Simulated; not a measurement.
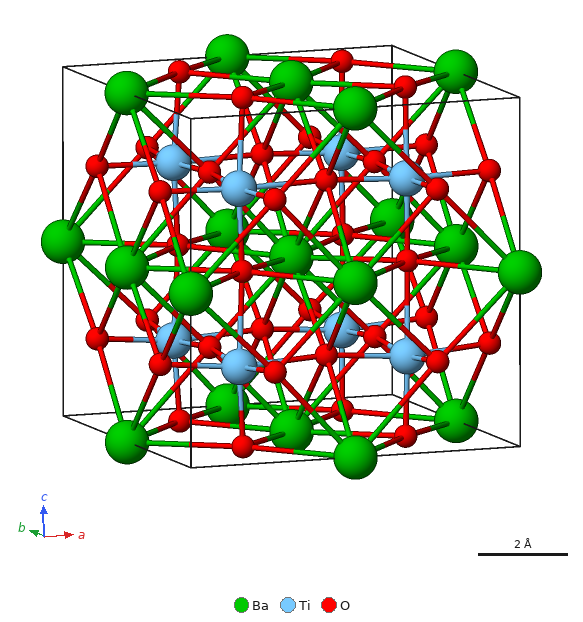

*The input geometry (ball-and-stick view of the cell of the calculation, seen slightly off an axis). An atom can appear more than once, as a periodic image.*

**Run report: Ba$_{7}$Ti$_{8}$O$_{24}$ (charge −1), single-point calculation (part 1 of 2)**

Ba$_{7}$Ti$_{8}$O$_{24}$ (defect cell, 39 atoms in the cell, total charge −1), computed with DFT PBE, scalar-relativistic, plane waves, PAW, spin-polarised.

The structure derives from an entry of the Crystallography Open Database.

## Input
```yaml
crystal:
  lattice:
    - [5.654733, 3.264762, 4.636787]
    - [-5.654733, 3.264762, 4.636787]
    - [0.0, -6.529523, 4.636787]
  atoms:
    - { symbol: Ba, position: [-0.0003999298, -0.0010014643, 0.4991459972] }
    - { symbol: Ba, position: [-0.0003613928, 0.4988934082, -0.0006766967] }
    - { symbol: Ba, position: [0.000335021, 0.4992170318, 0.4995156233] }
    - { symbol: Ba, position: [0.4993935274, -0.0009872787, -0.000664798] }
    - { symbol: Ba, position: [0.4997658698, -0.0002919687, 0.499473014] }
    - { symbol: Ba, position: [0.4997092614, 0.4991622821, -6.8089e-06] }
    - { symbol: Ba, position: [0.4993351626, 0.4987463094, 0.4990996763] }
    - { symbol: Ti, position: [0.2394455543, 0.2389955458, 0.2391994378] }
    - { symbol: Ti, position: [0.2387144241, 0.2382078193, 0.7498344716] }
    - { symbol: Ti, position: [0.2387029765, 0.749643502, 0.2384917981] }
    - { symbol: Ti, position: [0.2379203605, 0.7480870801, 0.7483283127] }
    - { symbol: Ti, position: [0.750072564, 0.2382141529, 0.2384593903] }
    - { symbol: Ti, position: [0.7485720294, 0.2373893565, 0.7483148501] }
    - { symbol: Ti, position: [0.7484998996, 0.7480472997, 0.2376736956] }
    - { symbol: Ti, position: [0.7465280703, 0.7460160268, 0.7463090429] }
    - { symbol: O, position: [0.257982764, 0.2572403745, 0.0067411439], spin: 0.2 }
    - { symbol: O, position: [0.2544599223, 0.2537793142, 0.5096187739] }
    - { symbol: O, position: [0.2579072928, 0.7514078657, 0.0067399521], spin: 0.2 }
    - { symbol: O, position: [0.2545339777, 0.755534581, 0.5095603678] }
    - { symbol: O, position: [0.752069801, 0.2572788663, 0.0067011493], spin: 0.2 }
    - { symbol: O, position: [0.7563141399, 0.2538180149, 0.5095723514] }
    - { symbol: O, position: [0.7520433601, 0.7513050228, 0.0067336355], spin: 0.2 }
    - { symbol: O, position: [0.7558018341, 0.7551677533, 0.509541608] }
    - { symbol: O, position: [0.0071102755, 0.2572735388, 0.2576521148], spin: 0.2 }
    - { symbol: O, position: [0.0070552026, 0.2572528858, 0.7518031502], spin: 0.2 }
    - { symbol: O, position: [0.0071152311, 0.751406976, 0.2576368231], spin: 0.2 }
    - { symbol: O, position: [0.0071042959, 0.7512542698, 0.7516532933], spin: 0.2 }
    - { symbol: O, position: [0.5099915961, 0.2537732789, 0.254189178] }
    - { symbol: O, position: [0.509927642, 0.2537953766, 0.7559268611] }
    - { symbol: O, position: [0.509966046, 0.7555444459, 0.2541441412] }
    - { symbol: O, position: [0.5098911778, 0.7551361153, 0.75553481] }
    - { symbol: O, position: [0.2580499086, 0.0063041669, 0.2576838544], spin: 0.2 }
    - { symbol: O, position: [0.2579509618, 0.0063097901, 0.7517814698], spin: 0.2 }
    - { symbol: O, position: [0.25452383, 0.5091190247, 0.2541461036] }
    - { symbol: O, position: [0.2545213896, 0.5091300982, 0.7559914489] }
    - { symbol: O, position: [0.7521383918, 0.006347293, 0.2576025225], spin: 0.2 }
    - { symbol: O, position: [0.7520306031, 0.0063870718, 0.7516638665], spin: 0.2 }
    - { symbol: O, position: [0.7563265788, 0.5091615682, 0.254190791] }
    - { symbol: O, position: [0.7558081978, 0.509143878, 0.7554646526] }
magnetization:
  spin_polarized: true
total_charge: -1
basis:
  ecutwfc: 420
  fft_grid_basis: typed
kpoints:
  mp_grid: { grid: [3, 3, 3] }
hamiltonian:
  xc: pbe
  pseudopotentials: { kind: paw }
scf:
  occupations: { method: gaussian, width: 0.05 }
output:
  forces: true
  stress: false
  eigenvalues: true
  bader: true
  write_density: true
  volumetric_format: npy
  populations: true
```

Run on 4 threads of Arm Neoverse N1, 98 GiB of memory available, shared host.

Command:
```bash
dft run input.yaml --threads 4 --pin off --max-ram 10240MiB --backend cpu --events-out ev --progress --plain --runs-dir out
```

## Log
```
Engine: dft, aarch64-unknown-linux-gnu
Pseudopotentials: kind: paw
Pseudopotential: Ba, paw, valence charge 10, recommended cutoff 420 eV (normal), Ba.paw
Pseudopotential: Ti, paw, valence charge 12, recommended cutoff 420 eV (normal), Ti.paw
Pseudopotential: O, paw, valence charge 6, recommended cutoff 420 eV (normal), O.paw
Functional definition: PBE
  parameter kappa = 0.804
  parameter beta = 0.06672455060314922
  exchange = pbe_x(kappa = kappa, mu = beta*pi^2/3)
  correlation = pbe_c(beta = beta)
Crystal: 39 atoms, lattice volume = 513.608 Å³
Basis set: ecut = 420 eV, 9993 PW (Γ), exchange–correlation on 108×108×108 points (8 copies of the dense FFT grid, shifted against one another)
Bands: 196, of which v1, the nominal top of the filled ones, is band 156 counted from 1 (155 counted from 0)
Symmetry: 1 space group operations
Space group: P1 (ITA 1), of the structure as read, at distance tolerance 8.0e-5 Å
Magnetic group: BNS 1.1 (UNI 1), of the structure as read, at distance tolerance 8.0e-5 Å
k-points: 14 of 27 (time reversal used)
Non-local potential: Ba, projectors of the file, l = 0: 3, l = 1: 2, l = 2: 2, l = 3: 2
Non-local potential: Ti, projectors of the file, l = 0: 3, l = 1: 2, l = 2: 3, l = 3: 1
Non-local potential: O, projectors of the file, l = 0: 2, l = 1: 2, l = 2: 1
PAW form: soft (Blöchl's): semilocal exchange-correlation on the pseudo side does not see the compensation charge
PAW one-centre angular grid: Ba, 194 points (default); XC on 64 Gauss nodes
PAW one-centre angular grid: Ti, 590 points (default); XC on 64 Gauss nodes
PAW one-centre angular grid: O, 110 points (default); XC on 64 Gauss nodes
Initial density: superposition of atomic densities (chi_scale 0.1, normalization cell, long waves kept (reshape's long-wave potential 0.19 eV rms))
Starting moments: Σ|m| = 2.4 μB on 12 of 39 sites
Initial wavefunctions: pseudopotential atomic-orbital guess
Functional: x = pbe(κ = 0.804, μ = 0.2195149727645171), c = pbe(β = 0.06672455060314922)
SCF iter   1: F=—  HF=-75303.635632 eV  |F-HF|=—  |Δ(HF+E_count)|=         —  Δρ=3.61e-2 (↑3.61e-2 ↓3.01e-2)  dr2=3.93e1  dr2_m=1.32e-1  M=0.781 μB ∫|m|=1.164 μB  β_m=0.30  ethr=3.10e-3  ⟨swp⟩=6.4  Hψ=24116  notcnv=0  defer=123
Mixer restart at iter 1: flushing history
preconditioner: auto → Kerker (q_TF=auto, 2.509 Å⁻¹)  [metal: Δε(μ)=0.015 eV  Ē_g=11.249 eV  σ=0.050 eV  W_gap=0.16  n_scr=146 (ndim 8)  ℏωp=25.0 eV  f_vac=0.013  D(μ)=7.54/eV (n_scr^D=32)]
spin=Collinear: Kerker preconditioning applied to the charge; magnetization (m = ρ↑ − ρ↓) channel mixes plain (no charge-response kernel on spin).
SCF iter   2: F=—  HF=-75299.568087 eV  |F-HF|=—  |Δ(HF+E_count)|=    4.07e0  Δρ=2.07e-2 (↑2.07e-2 ↓1.81e-2)  dr2=1.99e1  dr2_m=8.54e-2  M=0.676 μB ∫|m|=0.993 μB  β_m=0.49  ethr=3.10e-3  ⟨swp⟩=2.0  Hψ=7666  notcnv=0  defer=958
SCF iter   3: F=—  HF=-75307.757850 eV  |F-HF|=—  |Δ(HF+E_count)|=    8.19e0  Δρ=1.18e-2 (↑9.56e-3 ↓1.18e-2)  dr2=6.53e0  dr2_m=3.87e-2  M=0.341 μB ∫|m|=0.585 μB  β_m=0.74  ethr=3.10e-3  ⟨swp⟩=3.2  Hψ=7663  notcnv=0  defer=958
SCF iter   4: F=—  HF=-75309.623444 eV  |F-HF|=—  |Δ(HF+E_count)|=    1.87e0  Δρ=5.76e-3 (↑5.76e-3 ↓5.61e-3)  dr2=1.27e0  dr2_m=9.95e-4  M=0.078 μB ∫|m|=0.179 μB  β_m=0.83  ethr=2.10e-3  ⟨swp⟩=3.0  Hψ=9564  notcnv=0  defer=958
SCF iter   5: F=—  HF=-75309.694830 eV  |F-HF|=—  |Δ(HF+E_count)|=   7.14e-2  Δρ=5.43e-3 (↑5.43e-3 ↓5.32e-3)  dr2=9.77e-1  dr2_m=3.80e-4  M=0.027 μB ∫|m|=0.066 μB  β_m=0.76  ethr=4.07e-4  ⟨swp⟩=3.2  Hψ=9624  notcnv=0  defer=952
SCF iter   6: F=—  HF=-75309.667414 eV  |F-HF|=—  |Δ(HF+E_count)|=   2.74e-2  Δρ=2.87e-3 (↑2.79e-3 ↓2.87e-3)  dr2=3.94e-1  dr2_m=2.22e-4  M=0.012 μB ∫|m|=0.030 μB  β_m=0.83  ethr=3.14e-4  ⟨swp⟩=2.9  Hψ=7737  notcnv=0  defer=952
SCF iter   7: F=—  HF=-75309.646569 eV  |F-HF|=—  |Δ(HF+E_count)|=   2.08e-2  Δρ=1.85e-3 (↑1.74e-3 ↓1.85e-3)  dr2=1.91e-1  dr2_m=1.35e-4  M=-0.002 μB ∫|m|=0.020 μB  β_m=0.86  ethr=1.27e-4  ⟨swp⟩=2.0  Hψ=7006  notcnv=0  defer=952
SCF iter   8: F=—  HF=-75309.643830 eV  |F-HF|=—  |Δ(HF+E_count)|=   2.74e-3  Δρ=1.19e-3 (↑1.11e-3 ↓1.19e-3)  dr2=3.85e-2  dr2_m=1.74e-4  M=-0.009 μB ∫|m|=0.026 μB  β_m=0.93  ethr=6.15e-5  ⟨swp⟩=2.0  Hψ=7374  notcnv=0  defer=952
SCF iter   9: F=—  HF=-75309.653055 eV  |F-HF|=—  |Δ(HF+E_count)|=   9.22e-3  Δρ=1.38e-3 (↑1.38e-3 ↓1.33e-3)  dr2=4.37e-2  dr2_m=5.43e-6  M=-0.007 μB ∫|m|=0.015 μB  β_m=0.73  ethr=1.24e-5  ⟨swp⟩=2.0  Hψ=9860  notcnv=0  defer=952
SCF iter  10: F=—  HF=-75309.649877 eV  |F-HF|=—  |Δ(HF+E_count)|=   3.18e-3  Δρ=3.00e-4 (↑3.00e-4 ↓3.00e-4)  dr2=2.17e-3  dr2_m=5.21e-6  M=-0.006 μB ∫|m|=0.013 μB  β_m=0.84  ethr=1.24e-5  ⟨swp⟩=2.0  Hψ=8096  notcnv=0  defer=952
SCF iter  11: F=—  HF=-75309.650994 eV  |F-HF|=—  |Δ(HF+E_count)|=   1.12e-3  Δρ=1.78e-4 (↑1.64e-4 ↓1.78e-4)  dr2=5.32e-4  dr2_m=1.06e-6  M=-0.003 μB ∫|m|=0.005 μB  β_m=0.78  ethr=6.99e-7  ⟨swp⟩=2.0  Hψ=9969  notcnv=0  defer=952
SCF iter  12: F=—  HF=-75309.651497 eV  |F-HF|=—  |Δ(HF+E_count)|=   5.03e-4  Δρ=5.76e-5 (↑5.72e-5 ↓5.76e-5)  dr2=8.63e-5  dr2_m=2.81e-7  M=-0.002 μB ∫|m|=0.003 μB  β_m=0.89  ethr=1.71e-7  ⟨swp⟩=2.3  Hψ=9515  notcnv=0  defer=952
SCF iter  13: F=—  HF=-75309.654126 eV  |F-HF|=—  |Δ(HF+E_count)|=   2.63e-3  Δρ=6.81e-5 (↑6.77e-5 ↓6.81e-5)  dr2=1.02e-4  dr2_m=8.57e-8  M=-0.001 μB ∫|m|=0.002 μB  β_m=0.89  ethr=2.77e-8  ⟨swp⟩=2.0  Hψ=9970  notcnv=0  defer=952
SCF iter  14: F=—  HF=-75309.654122 eV  |F-HF|=—  |Δ(HF+E_count)|=   4.18e-6  Δρ=2.49e-5 (↑2.49e-5 ↓2.33e-5)  dr2=1.61e-5  dr2_m=2.99e-8  M=-0.001 μB ∫|m|=0.001 μB  β_m=0.87  ethr=2.77e-8  ⟨swp⟩=2.0  Hψ=8322  notcnv=0  defer=952
SCF iter  15: F=—  HF=-75309.654122 eV  |F-HF|=—  |Δ(HF+E_count)|=   1.91e-7  Δρ=1.53e-5 (↑1.43e-5 ↓1.53e-5)  dr2=6.03e-6  dr2_m=7.49e-9  M=-0.000 μB ∫|m|=0.001 μB  β_m=0.76  ethr=5.18e-9  ⟨swp⟩=2.0  Hψ=9409  notcnv=0  defer=952
SCF iter  16: F=—  HF=-75309.654121 eV  |F-HF|=—  |Δ(HF+E_count)|=   5.87e-7  Δρ=9.11e-6 (↑9.11e-6 ↓8.26e-6)  dr2=2.33e-6  dr2_m=2.63e-9  M=-0.000 μB ∫|m|=0.000 μB  β_m=0.69  ethr=1.94e-9  ⟨swp⟩=2.0  Hψ=9698  notcnv=0  defer=952
SCF iter  17: F=—  HF=-75309.654121 eV  |F-HF|=—  |Δ(HF+E_count)|=   1.03e-7  Δρ=3.49e-6 (↑3.49e-6 ↓3.25e-6)  dr2=5.27e-7  dr2_m=9.53e-10  M=-0.000 μB ∫|m|=0.000 μB  β_m=0.72  ethr=7.50e-10  ⟨swp⟩=2.0  Hψ=6736  notcnv=0  defer=952
SCF iter  18: F=—  HF=-75309.654121 eV  |F-HF|=—  |Δ(HF+E_count)|=   3.64e-8  Δρ=1.52e-6 (↑1.41e-6 ↓1.52e-6)  dr2=1.39e-7  dr2_m=1.08e-10  M=-0.000 μB ∫|m|=0.000 μB  β_m=0.79  ethr=1.70e-10  ⟨swp⟩=2.0  Hψ=8869  notcnv=0  defer=952
SCF iter  19: F=-75309.654121 eV  HF=-75309.654121 eV  |F-HF|=1.21e-8  |Δ(HF+E_count)|=   1.95e-8  Δρ=8.05e-7 (↑7.90e-7 ↓8.05e-7)  dr2=2.68e-8  dr2_m=2.87e-11  M=0.000 μB ∫|m|=0.000 μB  ethr=3.22e-11  ⟨swp⟩=14.2  Hψ=32493  notcnv=0
SCF 1 converged in 19 iterations: F = -75309.654121 eV  dr2 = 2.68e-8
  greatest PAW one-centre occupation: 0.999 electrons in one spin orbital (limit 2), on the Ti atom at site 14 (counted from 0), in its partial waves of l = 0
```

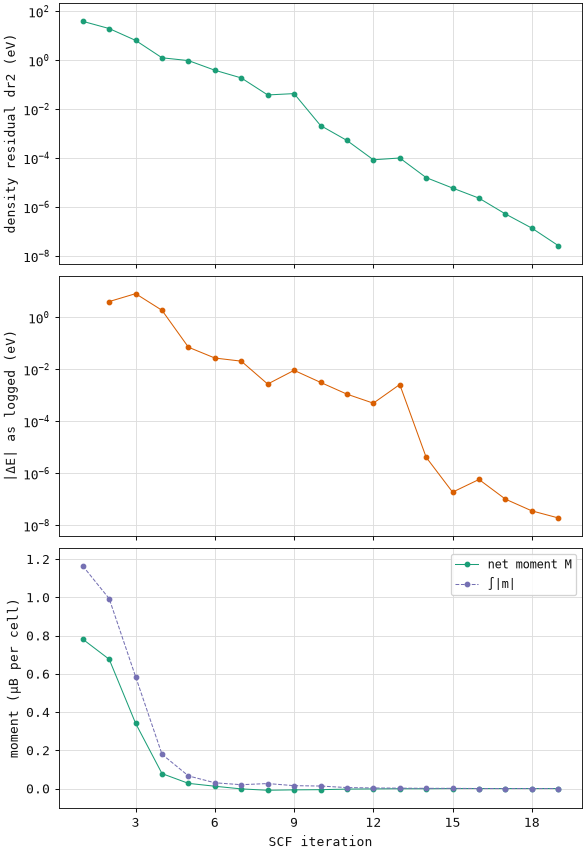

*Convergence of the self-consistent field: density residual dr2, size of the energy change and magnetic moment against the SCF iteration.*

The residual falls almost steadily, with no more than small rises. The net moment goes from 0.8 to 0.0 μB per cell, and ∫|m| falls to zero.

```
WARN: the starting moments were not kept: the SCF closed with an absolute magnetisation of 3.7e-5 μB, where they sum to 2.4 μB in size (12 sites). That is at most 0.1 of that sum. Measured as dr2_m measures the in/out step, that magnetisation stands 7.5e-11 eV from none, at or under the dr2_threshold of 1.0e-7 eV: it is no larger than a step whose dr2_m would equal this threshold. The system may hold no moment; this SCF shows only that its start led to no more than that. To try another start: raise the starting moments (crystal.atoms[].spin, magnetization.per_species, magnetization.initial_magnetization, or on a non-collinear deck that types none of these the spinor_matrix: blocks that start its atoms; where the total moment is fixed, keep their sum and leave initial_magnetization as it is; typed ones take the place of any that the run laid by itself, positive ones on a crystal's lanthanoids without a Hubbard term where scf.initial_density.shell_occupations: [] is typed) or, if the notice of its spin-set hold's release reads "site moments contracting" or "site moments show no strong build", lengthen the hold (scf.mixing.spin_hold: { on: { confirm: 4 } }). Each may lead to a state that holds a moment. A second SCF, from the converged charge density, with the starting moments and any scf.initial_density.shell_occupations laid on it anew, would have followed, and was not run: the deck does not ask for one (magnetization.retry_lost_moments is false, the default). To let it run, set magnetization.retry_lost_moments: true and run the deck again, where that key's refused combinations let it; where memory then withholds it, that run's warning says so.
SCF converged after 19 iterations
Magnetization: 0.0000 μB (155.5000 up, 155.5000 down)
Absolute magnetization: 0.0000 μB (∫|ρ↑−ρ↓|, with the PAW one-centre terms)
Spin contamination: 0.0000 ħ² per cell (⟨S²⟩ above its minimum at these occupations)
Per-site moments (μB) at R_I (Å): [(-4.201586376915958e-8, 1.1410518832449497), (-4.1454800527855255e-8, 1.1411798040355456), (-5.437805497668861e-8, 1.131863756573857), (-4.1823721438797264e-8, 1.1411728549326765), (-5.449589696786591e-8, 1.131148549729458), (-5.4688805077107826e-8, 1.1314915573561675), (-7.68972930719066e-8, 1.1460439667032072), (-5.332437077650628e-7, 0.7719628056621592), (-4.917455955185044e-7, 0.7676921411662995), (-5.00098088553707e-7, 0.7674793599709044), (-3.844205619037998e-7, 0.7625830931969044), (-4.862627849933123e-7, 0.7680238031745144), (-3.6380312361690983e-7, 0.7632101713686932), (-3.798848653720287e-7, 0.7630046226354782), (-2.6028597568922824e-7, 0.7827266424993762), (1.2233457336634724e-6, 0.7723797193215214), (2.3120876413927503e-6, 0.7966253608638834), (9.053506148996025e-7, 0.7680351862269531), (1.3466093087356204e-6, 0.7908306137694737), (8.592800899959051e-7, 0.7680238031745144), (1.2678900537266336e-6, 0.7907346130636627), (2.8659980673544856e-7, 0.7630046226354782), (5.191756649705556e-7, 0.7831666998064143), (1.22849612096725e-6, 0.7719628056621592), (8.863973122336195e-7, 0.7676921411662995), (9.156887292539403e-7, 0.7674793599709044), (3.10212871081178e-7, 0.7625830931969044), (2.323010829559982e-6, 0.7961764215183339), (1.301041774923961e-6, 0.7903938928801362), (1.3477688252167516e-6, 0.7900328575719996), (5.43297098027443e-7, 0.7827266424993762), (1.2179737983830104e-6, 0.7732220118037124), (8.733900049439632e-7, 0.7685282005184471), (2.3201354921162007e-6, 0.7976736937150967), (1.2967417580580549e-6, 0.7914711253287379), (8.593441176255637e-7, 0.7684033703113254), (2.3467973153056371e-7, 0.7632101713686932), (1.268083345013252e-6, 0.7912340768209063), (4.7410798441069223e-7, 0.7835133514082809)]
Free energy (F): -75309.654121 eV
Harris-Foulkes:  -75309.654121 eV  (|F-HF|=1.21e-8)
Internal energy: -75309.641701 eV  (E = F + TS)
E sigma→0 (E₀):  -75309.647911 eV
Entropy (-TS):   -0.012420 eV (-0.318 meV/atom)
Fermi energy:    9.219472 eV
--- Per-component energies (eV) ---
  E_band       = -1416.638941
  E_kinetic    = 7602.177327
  E_local      = -18007.551353  (includes V_loc(G=0)·N_el)
  E_nonlocal   = 1577.012837
  E_hartree    = 7045.031729
  E_xc         = -3767.245543
  E_vxc        = -4237.619880  (∫ρ·V_xc dr)
  E_paw        = -48733.969280  (= ΣΔE_a)
  E_vpaw       = -2440.781896  (= ΣTr[D̂ρ^β])
  E_aug_tail   = 0.058965  (compensation charges beyond the density's cutoff)
  E_ewald      = -21025.156381
  E_smearing   = -0.012420  (= −TS)
  E_closure    = -0.000000  (closes the sum)
  E_deformation_potential = -20.284912  (in the stress; not in F)
  Σ components = -75309.654121   (vs F -75309.654121, Δ=0.00e0)
```
